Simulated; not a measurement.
# Which axis? Three views of CuI

CuI, trigonal, space group P3̄m1 (No. 164), with a = 4.177 Å and c = 7.996 Å. Cell and atoms were relaxed with PBE.

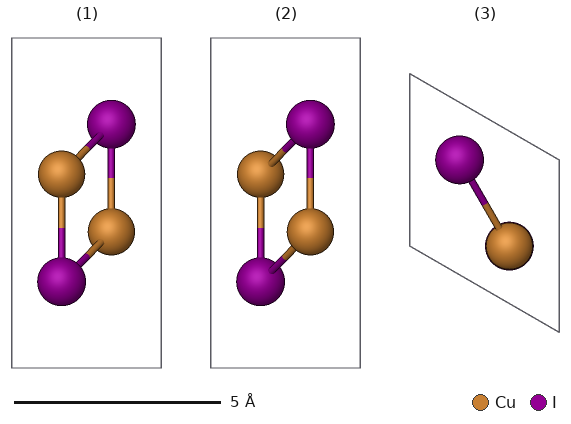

**Which panel looks down c?** Panel (3). Down c the outline of a hexagonal cell is a rhombus with angles of 60° and 120°, 4.18 Å on a side. The other two show rectangles of 3.62 by 8.00 Å, since a and b make an angle of 120° and so one of them is seen foreshortened.

Atoms that lie behind one another merge in such a view: the 4 balls drawn show at 4 places down a, 4 places down b and 2 places down c.

The run (cell relaxation, PBE, CuI, 4 atoms, k-mesh 8×8×4, cutoff 420 eV) took 58 s on 1 thread of Intel Xeon Platinum 8259CL at 2.50GHz (Skylake/Cascade Lake), shared host.
